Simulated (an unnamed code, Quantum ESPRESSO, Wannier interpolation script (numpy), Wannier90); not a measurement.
# FeCo in the unnamed code and in Quantum ESPRESSO with Wannier90, part 2 of 2

Aim: run one cell of FeCo through two programs and see how far the Hall conductivities agree.

unnamed code, and Quantum ESPRESSO with Wannier90; PBE, plane waves, spinors with spin–orbit coupling; Wannier interpolation.

So far, Hall vector (S/cm): step 4 (sums over the zone) -144.

## 8. Wannier90

Level of this step: PBE plane-wave DFT on spinors with spin-orbit coupling, PseudoDojo norm-conserving fully relativistic potentials; Wannier functions (Wannier90).

The subspace is chosen for smoothness across the zone with the frozen states kept; with no localisation steps the functions are the projections of the trial orbitals on that subspace.

Contents of w.win:

```
num_wann = 36
num_bands = 74
exclude_bands = 1-16
dis_win_max = 68.37
dis_froz_max = 21.41
dis_num_iter = 100
dis_conv_tol = 1e-7
dis_mix_ratio = 0.8
num_iter = 0
conv_tol = 1e-6
conv_window = 4
num_print_cycles = 50
guiding_centres = true
spinors = true
spn_formatted = true
write_u_matrices = true
begin projections
f=0.500000,0.500000,0.500000:s;p;d
f=0.000000,0.000000,0.000000:s;p;d
end projections
begin unit_cell_cart
ang
 2.85700000 0.00000000 0.00000000
 0.00000000 2.85700000 0.00000000
 0.00000000 0.00000000 2.85700000
end unit_cell_cart
begin atoms_frac
Fe 0.50000000 0.50000000 0.50000000
Co 0.00000000 0.00000000 0.00000000
end atoms_frac
mp_grid = 5 5 5
begin kpoints
 0.0000000000 0.0000000000 0.0000000000
 0.0000000000 0.0000000000 0.2000000000
 0.0000000000 0.0000000000 0.4000000000
 ... (the rest of the uniform mesh)
end kpoints
```

Run with:

```bash
$ OMP_NUM_THREADS=1 mpirun -n 4 wannier90.x w > wannier90.out
```

Log:

```text
[excerpt: banners, tables of k-points and intermediate centres left out]
                                    SYSTEM
                                    ------
                              Lattice Vectors (Ang)
                    a_1     2.857000   0.000000   0.000000
                    a_2     0.000000   2.857000   0.000000
                    a_3     0.000000   0.000000   2.857000
                   Unit Cell Volume:      23.32012  (Ang^3)
                        Reciprocal-Space Vectors (Ang^-1)
                    b_1     2.199225   0.000000   0.000000
[...]
 All done: wannier90 exiting
```

Read from the output:

```yaml
gauge_invariant_spread: 19.67 Å²
diagonal_spread: 3.08e-6 Å²
off_diagonal_spread: 16.38 Å²
total_spread: 36.05 Å²
```

Interpolated by postw90 (geninterp) along a path through the zone, the model misses the run's bands near the Fermi energy by 8.3 meV r.m.s. (85 meV at most).

## 9. Interpolation on dense meshes

The same sums are made on Wannier90's model.

A script takes Wannier90's subspace and gauge as they are, with no iterations of its own, and reads the exact spin matrices. Pairs of states closer than 0.02 eV are damped in the spin and orbital sums (the key broadening serves the optics alone). Meshes are rounded to multiples of the Wannier mesh, and the results are averaged over the point group, which imposes its zeros and equalities. Vectors are given as (σ_yz, σ_zx, σ_xy). The axis is that of the majority spin, which the programs print as a positive magnetization (up less down electrons); the magnetic moment of electrons points against their spin, so papers that count along it give the other sign.

Contents of berry.in:

```
seed = w
model = wannier90
reduce_mesh = true
fermi_energy = 18.41455
temperature = 300
threads = 4
electrons = 17
moments = 1.658 1.658 1.658  1.052 1.052 1.052
meshes = 35 35 35  75 75 75  110 110 110
outer_window = 9.12 68.37
frozen_window = 9.12 21.41
broadening = 0.1
plane = -0.5 -0.5 -0.0  1 0 0  0 1 0
plane_points = 61
node_window = 0.2
node_mesh = 14
```

Run with:

```bash
$ python berry.py berry.in
```

Log:

```text
Wannier interpolation of Berry-phase quantities

 bands 74, functions 36, k-points 125 (5 5 5), neighbours 6
 states in the outer window: 64 to 73; frozen: 20 to 24
 subspace: Omega_I = 19.6681 A^2 [...]; least singular value of the projections 2.53e-01; [...]; share on the trial orbitals 0.9804
 total spread 36.0490 A^2
   n      centre (A)                     spread (A^2)
   1    1.4285    1.4285    1.4285     1.6651
   2    1.4285    1.4285    1.4285     1.6877
   3    1.4285    1.4285    1.4285     1.5966
   4    1.4285    1.4285    1.4285     1.6213
   5    1.4285    1.4285    1.4285     1.5966
   6    1.4285    1.4285    1.4285     1.6212
[...]
sums are averaged over 12 operations of the point group (6 with time reversal)
 Fermi level of the model for 17 electrons at 300 K: 18.4167 eV (+2 meV from the typed one)
 model ready after 34 s

 anomalous Hall conductivity at the Fermi level (S/cm)
   mesh            T = 0: yz          zx          xy    |  T: yz          zx          xy       seconds   points summed
   35   35   35       -122.8      -122.8      -122.8  |      -131.1      -131.1      -131.1      35.3     42875
   75   75   75       -138.2      -138.2      -138.2  |      -130.1      -130.1      -130.1      34.0     43000
  110  110  110       -145.8      -145.8      -145.8  |      -142.2      -142.2      -142.2      99.9    128000
 mesh 35 35 35: spin Hall z:xy x:yz y:zx     446.1     446.1     446.1; orbital    1640.3    1640.3    1640.3; Nernst  -0.117  -0.117  -0.117
 mesh 75 75 75: spin Hall z:xy x:yz y:zx     389.3     389.3     389.3; orbital    1612.7    1612.7    1612.7; Nernst  -0.187  -0.187  -0.187
 mesh 110 110 110: spin Hall z:xy x:yz y:zx     419.4     419.4     419.4; orbital    1640.4    1640.4    1640.4; Nernst  -0.141  -0.141  -0.141
 largest part removed by the averaging on the shifted mesh 35 35 35 (noise of model and mesh): ahc 14, shc 90, ohc 79

 at the Fermi level, T = 300 K: states below 17.000, density of states 1.258 /eV a cell
 anomalous Nernst conductivity yz zx xy (A/(m K)):    -0.141    -0.141    -0.141
 plasma energies xx yy zz (eV):    6.287    6.287    6.287
 spin moment of the model (muB):    2.663    2.663    2.663
 orbital moment about the atoms (muB):   0.0854   0.0854   0.0854
 spin Hall conductivity ((hbar/e) S/cm); rows current, columns field
   x         0.0     -188.5      188.5
           229.2       29.5      419.4
          -229.2     -419.4      -29.5
   y       -29.5     -229.2     -419.4
           188.5        0.0     -188.5
           419.4      229.2       29.5
   z        29.5      419.4      229.2
          -419.4      -29.5     -229.2
          -188.5      188.5        0.0
 orbital (atom-centred) Hall conductivity ((hbar/e) S/cm); rows current, columns field
   x         0.0       -6.5        6.5
            -2.4       -1.2     1640.4
             2.4    -1640.4        1.2
   y         1.2        2.4    -1640.4
             6.5        0.0       -6.5
          1640.4       -2.4       -1.2
   z        -1.2     1640.4       -2.4
         -1640.4        1.2        2.4
            -6.5        6.5        0.0
[...]
curvature map on 61 x 61 points: largest |Omega| x y z (A^2)       43.4       43.4        4.2

 touching points of neighbouring bands within 0.2 eV: 12 found (5 s; the search isn't exhaustive)
    k (fractional)              lower band  E-EF (eV)  Chern number
  -0.3092   0.0000  -0.1031       19       0.200 line or unresolved
  -0.3092  -0.1031   0.0000       19       0.200 line or unresolved
  -0.1031  -0.3092   0.0000       19       0.200 line or unresolved
  -0.1031   0.0000  -0.3092       19       0.200 line or unresolved
   0.0000  -0.1031  -0.3092       19       0.200 line or unresolved
   0.0000  -0.3092  -0.1031       19       0.200 line or unresolved
   0.0617   0.3578   0.0617       19       0.109 line or unresolved
   0.3578   0.0617   0.0617       19       0.109 line or unresolved
   0.0617   0.0617   0.3578       19       0.109 line or unresolved
   0.4427  -0.0092   0.0096       20      -0.181       +1
  -0.0092   0.0096   0.4427       20      -0.181       +1
   0.0096   0.4427  -0.0092       20      -0.181       +1

 done after 217 s
```

Wall time 3.6 min (4 threads); peak memory 0.6 GiB.

The model follows the run's bands within 1.5 eV of the Fermi energy to 8.3 meV r.m.s. and 85 meV at worst, inside the 50 and 400 meV that were set as limits.

On the meshes from coarse to fine the Hall conductivity along the spin axis at 300 K reads -227, -225 and -246 S/cm. The last step changes it by about 8 %.

## 10. Side by side

Potentials: norm-conserving in the unnamed code, norm-conserving in Quantum ESPRESSO (the same PseudoDojo files). Cutoffs 1040 and 1115.7 eV, self-consistent meshes 7×7×7 and 7×7×7, smearing 0.05 and 0.05 eV.

| quantity | unnamed code | Quantum ESPRESSO |
| --- | --- | --- |
| Hall conductivity along the spin axis (S/cm) | -250 | -246 |
| Nernst conductivity along the spin axis (A/(m K)) | -0.26 | -0.24 |
| miss along the path near the Fermi energy, r.m.s. (eV) | 0.005352 | 0.0083 |

The runs together, line yz. The anomalous Hall conductivity, yz by shift of the Fermi energy, zero at the neutral filling:

| shift of the Fermi energy (eV) | unnamed code (S/cm) | Quantum ESPRESSO (S/cm) |
| --- | --- | --- |
| -1.4 | 7.90 | 1.30 |
| -1.2 | -359 | -349 |
| -1.0 | -283 | -232 |
| -0.8 | -148 | -148 |
| -0.6 | -85.9 | -92.0 |
| -0.4 | -81.5 | -66.8 |
| -0.2 | -154 | -147 |
| 0.0 | -144 | -142 |
| 0.2 | 29.1 | 26.4 |
| 0.4 | -357 | -336 |
| 0.6 | -316 | -311 |
| 0.8 | -17.7 | -2 |
| 1.0 | 24.2 | -6.6 |
| 1.2 | -123 | -175 |
| 1.4 | -21.3 | 17.2 |

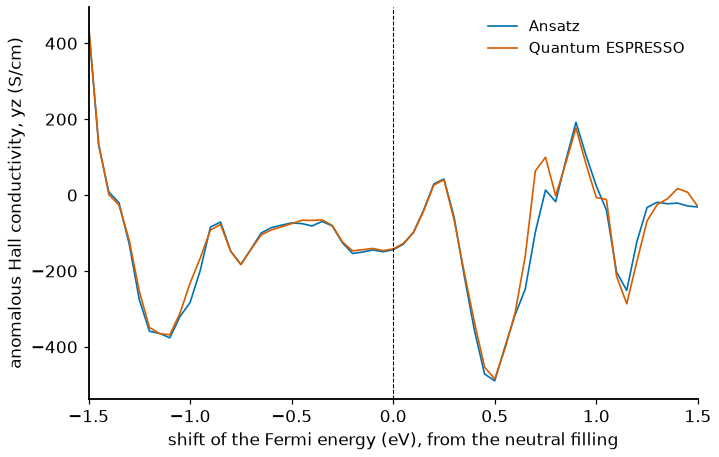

Anomalous Hall conductivity, yz against shift of the Fermi energy.

## 11. A check by hand

The volume an atom is 11.66 Å³, and its cube root, d = 2.27 Å, serves as a length scale. One conductance quantum over that length gives (e²/h)/d = 3.874×10⁻⁵ S / 2.27×10⁻⁸ cm = 1707 S/cm. The computed -246 S/cm is -0.14 of that. For a sample with a resistivity of 50 μΩ cm (σ = 2×10⁴ S/cm, a value assumed for the example) the Hall angle would be -246/20000 = -1.2 %.

## 12. Outcome

```yaml
hall_conductivity_along_the_spin_axis_dft: -250 S/cm
hall_conductivity_along_the_spin_axis_quantum_espresso: -246 S/cm
```

What this shows: The Hall conductivities, -250 and -246, differ by 1.6 % of the larger, which lies inside the last mesh step of the sums (21), so no difference between the programs is shown. A shift of the Fermi energy by ±0.1 eV moves the largest component of the unnamed-code model between -150 and -98 S/cm. Leaving out the off-diagonal position elements (the tight-binding limit) moves the Hall vector by 1.8 %. The Nernst value follows the slope of the Hall curve: the Mott formula on that slope gives -0.25 A/(m K) against -0.26 from the full integral. Over the scan the two curves (yz) lie furthest apart at a shift of 0.70 eV (-97.4 against 63.5), which is 33 % of the larger curve's peak. Both models are summed by one script on like meshes, so this tests the states and the Wannier functions, not the sum. The spin operators differ too: projected for the unnamed code, exact for Quantum ESPRESSO. The self-consistent runs give net moments of 4.55 and 4.56 μB a cell. No headline spin Hall value is taken, since the listed components don't have their spin along these moments. Only the intrinsic part is computed; wherever there are carriers, scattering adds side-jump and skew parts of either sign. The typed magnetic state was kept; it was not shown to be the lowest, and a real sample may order otherwise.

[Logs and program files are shortened in this print: banners, set-up blocks, solver, clock and traceback lines can be left out without a mark of their own.]

[Logs are printed without paths, hosts, clocks, repeated set-up lines and the standing remarks that a program may print on its own settings, such as how far it seeks lower states.]

[Hosts, paths, dates, database ids (printed as entryN), source tags and the programs' standing remarks are cut or masked in the printed files.]

[Where a cell is said to come from a database of computed structures, the database is the Materials Project.]

[Lattice constants of own cells that a recipe calls measured were typed without a cited source.]

[This study's Quantum ESPRESSO runs used version 7.5.]
